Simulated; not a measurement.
# Cl₂H₄OSi₂: inputs that go wrong

Aim: try 3 inputs for Cl₂H₄OSi₂ as typed, read how each ends, and find what has to change.

Program: an electronic-structure code, Gaussian basis. Level of theory: the settings change from run to run. These are calculated values, not measurements.

## (1) The relaxed structure

The structure was relaxed beforehand with PBE0-D4 in a triple-zeta def2 set.

SMILES `O[Si]([SiH3])(Cl)Cl`, 9 atoms, charge 0, spin multiplicity 1.

Atoms are counted from 1 here; the program's logs count them from 0.

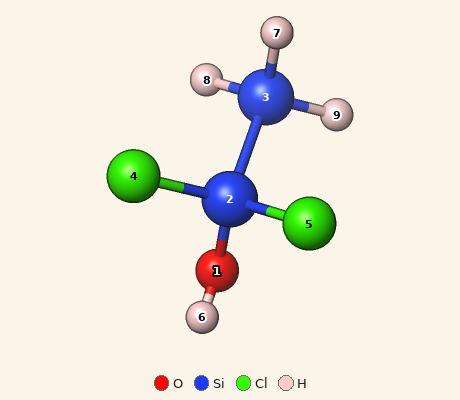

The structure; oxygen red, silicon blue, chlorine green, hydrogen pink; atoms are numbered from 1 in the order of the file.

Coordinates:

```xyz
9

O    -1.58280    1.09869    0.10124
Si   -0.23861    0.50407   -0.59774
Si    0.75897   -1.02223    0.85091
Cl   -0.71130   -0.39311   -2.38561
Cl    1.05791    2.03462   -1.04661
H    -2.10819    1.74735   -0.37308
H     1.97915   -1.55169    0.19173
H    -0.19003   -2.13032    1.12708
H     1.12340   -0.33368    2.11497
```

## (2) Attempt 1

File in.yaml:

```yaml
crystal:
  periodic: [false, false, false]
  atoms:
    - {symbol: O, position_ang: [-1.620693, 1.088339, 0.051741]}
    - {symbol: Si, position_ang: [-0.274384, 0.456430, -0.706182]}
    - {symbol: Si, position_ang: [0.860384, -0.991377, 0.972023]}
    - {symbol: Cl, position_ang: [-0.832327, -0.202545, -2.423841]}
    - {symbol: Cl, position_ang: [1.018599, 2.038045, -1.095183]}
    - {symbol: H, position_ang: [-2.087618, 1.831678, -0.427799]}
    - {symbol: H, position_ang: [1.971195, -1.660440, 0.245844]}
    - {symbol: H, position_ang: [-0.269807, -2.067495, 1.170975]}
    - {symbol: H, position_ang: [1.070340, -0.257162, 2.009796]}
basis:
  gaussian: {orbitals: def2-mTZVPP}
hamiltonian: {xc: {name: wB97M-V}, dispersion: d4}
accuracy: high
output: {forces: true}
```

Command:

```sh
$ dft run in.yaml --threads 4 --pin off --events-out ev --progress --plain --max-ram 10444MiB
```

Output:

```text
Error: invalid value for `hamiltonian.dispersion`: no damping is tabulated for this functional; type it, or the functional that lends it
```

Run time: 0.05 s. Hardware: 4 threads of Intel Xeon at 2.60GHz, shared host.

**Diagnosis.** Refused before any calculation. The dispersion term doesn't go with the functional. Its coordinates are also moved off the relaxed structure. To mend it, leave the dispersion key out, since this functional holds its own nonlocal correlation.

## (3) Attempt 2

File in.yaml:

```yaml
crystal:
  periodic: [false, false, false]
  atoms:
    - {symbol: O, position_ang: [-1.610918, 1.110154, 0.076902]}
    - {symbol: Si, position_ang: [-0.215624, 0.525260, -0.572460]}
    - {symbol: Si, position_ang: [0.759457, -1.028372, 0.837143]}
    - {symbol: Cl, position_ang: [-0.737466, -0.439680, -2.411051]}
    - {symbol: Cl, position_ang: [1.059925, 2.041807, -1.029881]}
    - {symbol: H, position_ang: [-2.074255, 1.751468, -0.426610]}
    - {symbol: H, position_ang: [2.014628, -1.545958, 0.215681]}
    - {symbol: H, position_ang: [-0.198233, -2.182989, 1.117597]}
    - {symbol: H, position_ang: [1.107346, -0.307332, 2.088403]}
basis:
  gaussian: {orbitals: STO-3G}
hamiltonian: {xc: {name: HF}}
correlation: {active_space: {window: {electrons: 6, orbitals: 2}}}
output: {forces: true}
```

Launched as before.

Output:

```text
Functional definition: HF
  name "HF"
  cite "Fock, Z. Phys. 61, 126 (1930) doi:10.1007/BF01340294"
  parent pbe
  exchange = exact_x
  correlation = 0
510 factors; integrals over basis functions are off by at most 3.8e-5 eV
mean field evaluation 1: about -42356.0046 eV, gradient 2.7e1 eV
mean field evaluation 2: about -42356.0671 eV, gradient 2.7e1 eV
mean field evaluation 4: about -42359.3674 eV, gradient 1.5e0 eV
mean field evaluation 8: about -42359.3807 eV, gradient 2.4e-5 eV
mean field -42359.38067694 eV, -1556.6785276581 hartree, gradient 6.7e-7 eV, S^2 0.000000; 0 other end points of the search recorded, 0 dependent functions left out
reference -42359.38067694 eV, -1556.6785276581 hartree; 37, 37 occupied and 8, 8 virtual orbitals, 510 factors
Error: 6 electrons in 2 orbitals form no window around the highest filled level of the reference
```

Wall time 0.15 s (4 threads of Intel Xeon at 2.60GHz, shared host).

Diagnosis: The run stopped with an error. The active space doesn't fit the electrons. Its coordinates are also moved off the relaxed structure. Fix: choose a window whose electrons and orbitals fit the reference.

## (4) Attempt 3

File in.yaml:

```yaml
crystal:
  periodic: [false, false, false]
  atoms:
    - {symbol: O, position_ang: [-2.838095, 2.183047, 0.302670]}
    - {symbol: Si, position_ang: [-0.473173, 1.105500, -1.086246]}
    - {symbol: Si, position_ang: [1.312801, -1.670029, 1.700481]}
    - {symbol: Cl, position_ang: [-1.058607, -0.810589, -4.470514]}
    - {symbol: Cl, position_ang: [1.725741, 3.807974, -2.184194]}
    - {symbol: H, position_ang: [-3.918962, 3.258267, -0.591878]}
    - {symbol: H, position_ang: [3.447874, -3.149845, 0.203377]}
    - {symbol: H, position_ang: [-0.229293, -3.808055, 1.864334]}
    - {symbol: H, position_ang: [2.289326, -0.604778, 4.035979]}
basis:
  gaussian: {orbitals: def2-SVP, fitting: {mean_field: cc-pVTZ-jkfit}}
total_charge: 1
magnetization: {spin_polarized: true, initial_magnetization: 1}
hamiltonian: {xc: {name: PBE0}, pseudopotentials: {relativity: none}}
scf: {lower_state_search: light}
output: {forces: true}
```

The command is unchanged.

Output, cut to the lines that bear on the results:

```text
Functional definition: PBE0
  name "PBE0"
  cite "Adamo & Barone, J. Chem. Phys. 110, 6158 (1999) doi:10.1063/1.478522"
  cite "Perdew, Burke & Ernzerhof, Phys. Rev. Lett. 77, 3865 (1996) doi:10.1103/PhysRevLett.77.3865"
  parent pbe
[...]
683 factors; integrals over basis functions are off by at most 1.3e-1 eV
[...]
mean field -42851.23216023 eV, -1574.7537362801 hartree, gradient 7.5e-6 eV, S^2 4.195113; 11 other end points of the search recorded, 0 dependent functions left out
[...]
reference -42851.23221140 eV, -1574.7537381605 hartree; 37, 36 occupied and 69, 70 virtual orbitals, 683 factors
Total energy: -42851.23221140 eV, -1574.7537381605 hartree
Atom 0 at    -2.838095     2.183047     0.302670 Å, force    -1.150819     1.513163    -1.803117 eV/Å
Atom 1 at    -0.473173     1.105500    -1.086246 Å, force    -0.102885     0.536267     0.136756 eV/Å
Atom 2 at     1.312801    -1.670029     1.700481 Å, force    -0.521947    -0.398080     0.490777 eV/Å
Atom 3 at    -1.058607    -0.810589    -4.470514 Å, force     0.040484     0.108817     0.175593 eV/Å
Atom 4 at     1.725741     3.807974    -2.184194 Å, force    -0.501650    -0.616328     0.272787 eV/Å
Atom 5 at    -3.918962     3.258267    -0.591878 Å, force     1.871399    -1.822100     1.455322 eV/Å
Atom 6 at     3.447874    -3.149845     0.203377 Å, force    -0.110191     0.054743     0.088156 eV/Å
Atom 7 at    -0.229293    -3.808055     1.864334 Å, force     0.730151     0.947590    -0.111449 eV/Å
Atom 8 at     2.289326    -0.604778     4.035979 Å, force    -0.254542    -0.324072    -0.704823 eV/Å
Dipole moment:    -0.443510    -0.926449     1.338911 e Å
```

Wall time 37 s (4 threads of Intel Xeon at 2.60GHz, shared host).

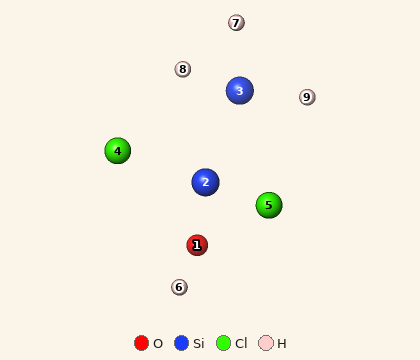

The geometry of this input.

Diagnosis: It ended without an error, which proves nothing about the input. The coordinates are in bohr but typed as ångström. The shortest distance is 1.77 Å (O1–H6), against 0.96 Å in the relaxed molecule. It also asks for charge 1 and multiplicity 2, another species or state than the molecule above. Its energy is no property of the relaxed molecule. Cure: take the coordinates from the file in ångström, and set charge and spin to those of the species named.

## (5) Summary

```tsv
attempt	level	ended	cause	time
1	wB97M-V/def2-mTZVPP	refused	the dispersion term doesn't go with the functional	0.05 s
2	HF/STO-3G	stopped by an error	the active space doesn't fit the electrons	0.15 s
3	PBE0/def2-SVP	converged	the coordinates are in bohr but typed as ångström	37 s
```

1 refused, 1 stopped by an error, 1 converged. A refusal costs next to no computing time. The dangerous case is the input that converges on a wrong geometry, charge, spin, basis or grid: often only a look at the input shows it.
